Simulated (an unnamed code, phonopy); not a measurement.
# Grüneisen parameters and expansion of NaH (Fm-3m), part 3 of 3

Which modes of NaH drive its thermal expansion?

unnamed code; DFT PBEsol, scalar-relativistic, plane waves, PAW.

So far. Step 9 (Phonons, V/V0 0.985): No mode is imaginary beyond numerical noise at the solved wavevectors. The highest zone-centre mode (no LO–TO term) moved by +2.9 % for a volume change of -1.5 %. Step 10 (Single point at a scaled cell, V/V0 1.03): The run ends at a pressure of -0.67 GPa.

### Step 11. Phonons, V/V0 1.03

Phonons at this volume give one point of F(V, T); meshes stay fixed along the series.

Input file input.yaml:

```yaml
crystal:
  lattice:
    - [0.0, 2.4194099901, 2.4194099901]
    - [2.4194099901, 0.0, 2.4194099901]
    - [2.4194099901, 2.4194099901, 0.0]
  atoms:
    - { symbol: Na, position: [0.0, 0.0, 0.0] }
    - { symbol: H, position: [0.5, 0.5, 0.5] }
kpoints:
  mp_grid: { grid: [8, 8, 8] }
hamiltonian:
  xc: pbesol
scf:
  occupations: { method: fixed }
output:
  eigenvalues: true
phonons:
  method: dfpt
  dielectric: true
  rigid_motions: translations
  qmesh: [4, 4, 4]
  temperatures: { t_max: 1000, t_step: 50 }
  qpath:
    path:
      - [[0.0, 0.0, 0.0], [0.5, 0.0, 0.5], [0.625, 0.25, 0.625]]
      - [[0.375, 0.375, 0.75], [0.0, 0.0, 0.0], [0.5, 0.5, 0.5], [0.5, 0.25, 0.75], [0.5, 0.0, 0.5]]
    npoints: 10
```

On the command line:

```sh
$ dft run input.yaml --threads 2 --pin off --max-ram 5120MiB --backend cpu --events-out ev --progress --plain --runs-dir out
```

Numbers of over 12 decimals in the logs are rounded to 6 here.

The log of the run:

```text
[...]
Crystal: 2 atoms, lattice volume = 28.324 Å³
Basis set: ecut = 420 eV, 537 PW (Γ), exchange–correlation on 48×48×48 points (8 copies of the dense FFT grid, shifted against one another)
Bands: 9, of which v1, the nominal top of the filled ones, is band 5 counted from 1 (4 counted from 0)
Symmetry: 48 space group operations
k-points: 59 of 512 (irreducible under 8 space group operations, time reversal used)
[...]
optical modes at Γ + LO–TO along q̂ = [0.0000, 1.0000, 0.0000]:
      ω (cm⁻¹)  modes    IR ((D/Å)²/amu)
        490.34      2            44.7769
        871.61      1            22.3885
  optical modes at Γ + LO–TO along q̂ = [0.0000, 0.0000, 1.0000]:
      ω (cm⁻¹)  modes    IR ((D/Å)²/amu)
        490.34      2            44.7769
        871.61      1            22.3885
--- Phonons (arbitrary-q DFPT): 8 irreducible q on the 4×4×4 mesh ---
[...]
interpolated dispersion: 63 rows × 6 modes
[...]
[key lines of the parts left out:]
SCF converged after 6 iterations
Free energy (F): -1491.908851 eV
Fermi energy:    0.824959 eV
```

Wall time 46 s (2 threads of Arm Neoverse V1, shared host); peak memory 0.55 GiB; 89 s of CPU time.

No mode is imaginary beyond numerical noise at the solved wavevectors. The highest zone-centre mode (no LO–TO term) moved by -5.6 % for a volume change of +3.0 %.

### Step 12. Single point at a scaled cell, V/V0 0.97

Symmetry fixes every atom, so a single point at the scaled cell gives the energy and pressure of this member.

The cell differs from the one that the last finished run ended in (a 3.422 → 3.354 Å, b 3.422 → 3.354 Å, c 3.422 → 3.354 Å).

input.yaml, the sections that differ from step 11:

```yaml
crystal:
  lattice:
    - [0.0, 2.3714882258, 2.3714882258]
    - [2.3714882258, 0.0, 2.3714882258]
    - [2.3714882258, 2.3714882258, 0.0]
  atoms:
    - { symbol: Na, position: [0.0, 0.0, 0.0] }
    - { symbol: H, position: [0.5, 0.5, 0.5] }
output:
  forces: true
  stress: true
  eigenvalues: true
# kpoints, hamiltonian, scf: as in step 11
# phonons: removed
```

The log of the run:

```text
[...]
Crystal: 2 atoms, lattice volume = 26.674 Å³
Basis set: ecut = 420 eV, 531 PW (Γ), exchange–correlation on 48×48×48 points (8 copies of the dense FFT grid, shifted against one another)
Bands: 9, of which v1, the nominal top of the filled ones, is band 5 counted from 1 (4 counted from 0)
Symmetry: 48 space group operations
[...]
k-points: 29 of 512
[...]
Free energy (F): -1491.908632 eV
[...]
Internal energy: -1491.908632 eV  (E = F + TS)
E sigma→0 (E₀):  -1491.908632 eV
Fermi energy:    1.140474 eV
[...]
--- Stress (GPa, compression-positive) ---
        0.778412       0.000000       0.000000
       -0.000000       0.778412      -0.000000
        0.000000      -0.000000       0.778412
  P = ⅓ Tr σ = 0.7784 GPa (7.784 kbar)
--- Band table (eV; the first three rows and the last of 29) ---
[...]
[key lines of the parts left out:]
SCF converged after 6 iterations
```

Run time: 0.42 s. Hardware: 2 threads; peak memory 0.24 GiB.

The run ends at a pressure of 0.78 GPa.

### Step 13. Lattice dynamics at this volume, V/V0 0.97

The same q-mesh and k-mesh are kept at every volume, so that much of their error can cancel in the differences.

input.yaml, the sections that differ from step 12:

```yaml
output:
  eigenvalues: true
phonons:
  method: dfpt
  dielectric: true
  rigid_motions: translations
  qmesh: [4, 4, 4]
  temperatures: { t_max: 1000, t_step: 50 }
  qpath:
    path:
      - [[0.0, 0.0, 0.0], [0.5, 0.0, 0.5], [0.625, 0.25, 0.625]]
      - [[0.375, 0.375, 0.75], [0.0, 0.0, 0.0], [0.5, 0.5, 0.5], [0.5, 0.25, 0.75], [0.5, 0.0, 0.5]]
    npoints: 10
# crystal, kpoints, hamiltonian, scf: as in step 12
```

The log of the run:

```text
[...]
Crystal: 2 atoms, lattice volume = 26.674 Å³
Basis set: ecut = 420 eV, 531 PW (Γ), exchange–correlation on 48×48×48 points (8 copies of the dense FFT grid, shifted against one another)
Bands: 9, of which v1, the nominal top of the filled ones, is band 5 counted from 1 (4 counted from 0)
Symmetry: 48 space group operations
k-points: 59 of 512 (irreducible under 8 space group operations, time reversal used)
[...]
optical modes at Γ + LO–TO along q̂ = [0.0000, 1.0000, 0.0000]:
      ω (cm⁻¹)  modes    IR ((D/Å)²/amu)
        549.59      2            43.1599
        912.25      1            21.5800
  optical modes at Γ + LO–TO along q̂ = [0.0000, 0.0000, 1.0000]:
      ω (cm⁻¹)  modes    IR ((D/Å)²/amu)
        549.59      2            43.1599
        912.25      1            21.5800
--- Phonons (arbitrary-q DFPT): 8 irreducible q on the 4×4×4 mesh ---
[...]
interpolated dispersion: 63 rows × 6 modes
[...]
[key lines of the parts left out:]
SCF converged after 6 iterations
Free energy (F): -1491.908632 eV
Fermi energy:    1.140471 eV
```

The job ended after 44 s (2 threads; peak memory 0.53 GiB).

No mode is imaginary beyond numerical noise at the solved wavevectors. The highest zone-centre mode (no LO–TO term) moved by +5.8 % for a volume change of -3.0 %.

### Step 14. Single point at a scaled cell, V/V0 1.05

Symmetry fixes every atom, so a single point at the scaled cell gives the energy and pressure of this member.

input.yaml, the sections that differ from step 13:

```yaml
crystal:
  lattice:
    - [0.0, 2.4349693244, 2.4349693244]
    - [2.4349693244, 0.0, 2.4349693244]
    - [2.4349693244, 2.4349693244, 0.0]
  atoms:
    - { symbol: Na, position: [0.0, 0.0, 0.0] }
    - { symbol: H, position: [0.5, 0.5, 0.5] }
output:
  forces: true
  stress: true
  eigenvalues: true
# kpoints, hamiltonian, scf: as in step 13
# phonons: removed
```

The log of the run:

```text
[...]
Crystal: 2 atoms, lattice volume = 28.874 Å³
Basis set: ecut = 420 eV, 537 PW (Γ), exchange–correlation on 48×48×48 points (8 copies of the dense FFT grid, shifted against one another)
Bands: 9, of which v1, the nominal top of the filled ones, is band 5 counted from 1 (4 counted from 0)
Symmetry: 48 space group operations
[...]
k-points: 29 of 512
[...]
Free energy (F): -1491.905857 eV
[...]
Internal energy: -1491.905857 eV  (E = F + TS)
E sigma→0 (E₀):  -1491.905857 eV
Fermi energy:    0.728472 eV
[...]
--- Stress (GPa, compression-positive) ---
       -1.064009       0.000000      -0.000000
        0.000000      -1.064009      -0.000000
       -0.000000       0.000000      -1.064009
  P = ⅓ Tr σ = -1.0640 GPa (-10.640 kbar)
--- Band table (eV; the first three rows and the last of 29) ---
[...]
[key lines of the parts left out:]
SCF converged after 6 iterations
```

Elapsed: 0.43 s, on 2 threads; peak memory 0.25 GiB.

The run ends at a pressure of -1.06 GPa.

### Step 15. Lattice dynamics at this volume, V/V0 1.05

Phonons at this volume give one point of F(V, T); meshes stay fixed along the series.

input.yaml, the sections that differ from step 14:

```yaml
output:
  eigenvalues: true
phonons:
  method: dfpt
  dielectric: true
  rigid_motions: translations
  qmesh: [4, 4, 4]
  temperatures: { t_max: 1000, t_step: 50 }
  qpath:
    path:
      - [[0.0, 0.0, 0.0], [0.5, 0.0, 0.5], [0.625, 0.25, 0.625]]
      - [[0.375, 0.375, 0.75], [0.0, 0.0, 0.0], [0.5, 0.5, 0.5], [0.5, 0.25, 0.75], [0.5, 0.0, 0.5]]
    npoints: 10
# crystal, kpoints, hamiltonian, scf: as in step 14
```

The log of the run:

```text
[...]
Crystal: 2 atoms, lattice volume = 28.874 Å³
Basis set: ecut = 420 eV, 537 PW (Γ), exchange–correlation on 48×48×48 points (8 copies of the dense FFT grid, shifted against one another)
Bands: 9, of which v1, the nominal top of the filled ones, is band 5 counted from 1 (4 counted from 0)
Symmetry: 48 space group operations
k-points: 59 of 512 (irreducible under 8 space group operations, time reversal used)
[...]
optical modes at Γ + LO–TO along q̂ = [0.0000, 1.0000, 0.0000]:
      ω (cm⁻¹)  modes    IR ((D/Å)²/amu)
        471.51      2            45.2956
        859.11      1            22.6478
  optical modes at Γ + LO–TO along q̂ = [0.0000, 0.0000, 1.0000]:
      ω (cm⁻¹)  modes    IR ((D/Å)²/amu)
        471.51      2            45.2956
        859.11      1            22.6478
--- Phonons (arbitrary-q DFPT): 8 irreducible q on the 4×4×4 mesh ---
[...]
interpolated dispersion: 63 rows × 6 modes
[...]
[key lines of the parts left out:]
SCF converged after 6 iterations
Free energy (F): -1491.905857 eV
Fermi energy:    0.728472 eV
```

Run time: 46 s. Hardware: 2 threads; peak memory 0.55 GiB.

LO-TO term included. Phonon branches along the path, in cm⁻¹:

```csv
point,branch 1,branch 2,branch 3,branch 4,branch 5,branch 6
Γ,0,0,0,472,472,859
X,134,134,191,639,639,804
U,130,167,179,605,714,760
jump to K,130,167,179,605,714,760
Γ,0,0,0,472,472,859
L,115,115,230,542,542,843
W,145,169,169,646,725,725
X,134,134,191,639,639,804
```

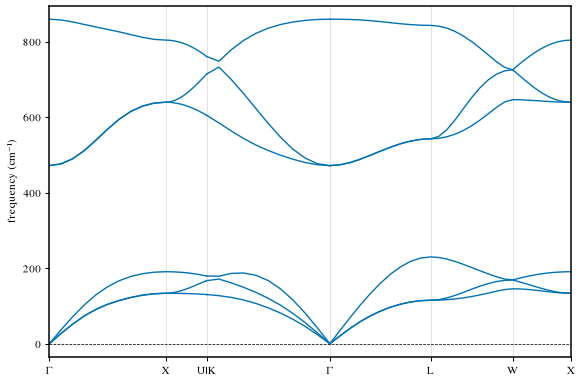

Phonon branches along the path.

No mode is imaginary beyond numerical noise at the solved wavevectors. The highest zone-centre mode (no LO–TO term) moved by -9.2 % for a volume change of +5.0 %.

### Step 16. Mode Grüneisen parameters

This step: DFT PBEsol, scalar-relativistic, plane waves, PAW (phonopy 4.10.0).

Numbers from this step:

```yaml
share_of_modes_with_a_negative_grueneisen_parameter: 0
```

Mean Grüneisen, by row:

```csv
T (K),heat-capacity-weighted mean,root mean square
50,1.192,1.233
100,1.193,1.223
200,1.208,1.236
300,1.207,1.236
500,1.197,1.228
800,1.19,1.221
```

Table of mean mode Grueneisen parameter by wavenumber:

```csv
wavenumber (cm⁻¹),mean mode Grueneisen parameter
15,1.28
104,1.22
193,1.23
312,-
401,-
491,-
580,1.55
699,1.15
788,0.922
877,0.783
```

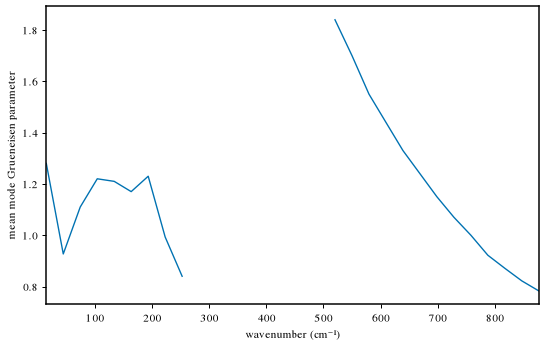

Mean mode Grueneisen parameter against wavenumber.

Volume series, by row:

```csv
V/V0,V (Å³/atom),pressure (GPa),E - E0 (meV/atom),gap (eV),zero-point energy (meV/atom),lowest on the path (cm⁻¹),highest at Gamma without the LO-TO term (cm⁻¹)
0.97,13.34,0.778,0.978,3.654,82.54,0,549.6
0.985,13.54,0.378,0.245,3.63,81.12,0,534.4
1,13.75,0.005,0,3.607,79.73,0,519.4
1.015,13.96,-0.342,0.215,3.584,78.38,0,504.8
1.03,14.16,-0.666,0.868,3.561,77.05,0,490.3
1.05,14.44,-1.064,2.365,3.532,75.32,0,471.5
```

Table of optical frequency at Gamma without the LO-TO term, mode 4 by V/V0:

```csv
V/V0,"optical frequency at Gamma without the LO-TO term, mode 4 (cm⁻¹)"
0.9700,550
0.9850,534
1.0000,519
1.0150,505
1.0300,490
1.0500,472
```

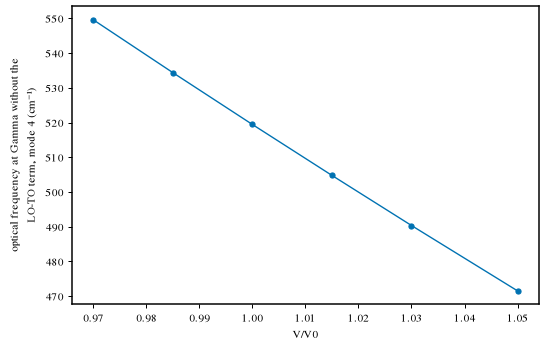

Optical frequency at Gamma without the LO-TO term, mode 4, plotted against V/V0.

Grüneisen at points, by row:

```csv
point,branch,frequency (cm⁻¹),mode Grüneisen parameter
Γ,4,519.4,1.9
Γ,6,891.4,0.76
X,1,139.6,0.82
X,3,205,1.4
X,4,679.3,1.23
X,6,837.2,0.84
U,1,137.7,1.08
U,2,176.3,1.07
U,3,192,1.31
U,4,645.6,1.32
U,5,750,1.01
U,6,795,0.92
K,1,137.7,1.08
K,2,176.3,1.07
K,3,192,1.31
K,4,645.6,1.32
K,5,750,1.01
K,6,795,0.92
L,1,124.5,1.55
L,3,239.4,0.84
L,4,585.5,1.53
L,6,875.4,0.79
W,1,154.2,1.19
W,2,179.8,1.2
W,4,684.5,1.17
W,5,761.2,0.99
```

### Step 17. Free-energy fit

Table of energy (each curve on its own zero) by volume; values in meV/atom:

```csv
volume (Å³/atom),static,F at 0 K,F at 300 K,F at 600 K
13.337,0.98,4.5,5.94,8.84
13.543,0.25,2.34,3.24,5.02
13.750,0,0.71,1.05,1.7
13.956,0.21,-0.43,-0.66,-1.15
14.162,0.87,-1.11,-1.93,-3.57
14.437,2.37,-1.33,-2.96,-6.16
```

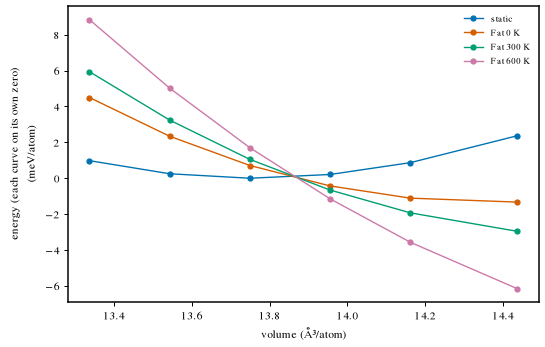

Energy (each curve on its own zero), plotted against volume.

### Step 18. What came out

* mean mode Grüneisen parameter at 300 K: 1.21

In words: The free-energy minimum reaches the edge of the computed volumes already at low temperature, so no expansion is given. The heat-capacity-weighted Grüneisen parameter goes from 1.19 at 50 K to 1.19 at 800 K. Weighting γ by the density of states and each mode's heat capacity at 300 K, modes below 300 cm⁻¹ give about 68 % of the sum of γC that drives the expansion, those up to 600 cm⁻¹ 10 % and the rest 22 %. Among the labelled points γ is largest for branch 4 at Γ (519 cm⁻¹, 1.9) and smallest for branch 6 at Γ (891 cm⁻¹, 0.76). The PAW files were made for PBE and are used here under another functional, for which the program regenerates the frozen cores.

[Logs are printed without paths, hosts, clocks, repeated set-up lines and the standing remarks that a program may print on its own settings, such as how far it seeks lower states.]

[Hosts, paths, dates, database ids (printed as entryN), source tags and the programs' standing remarks are cut or masked in the printed files.]

[A step with changed settings may run another functional than the one named; its input shows which.]

[Of the runs on displaced cells, only some may be shown.]
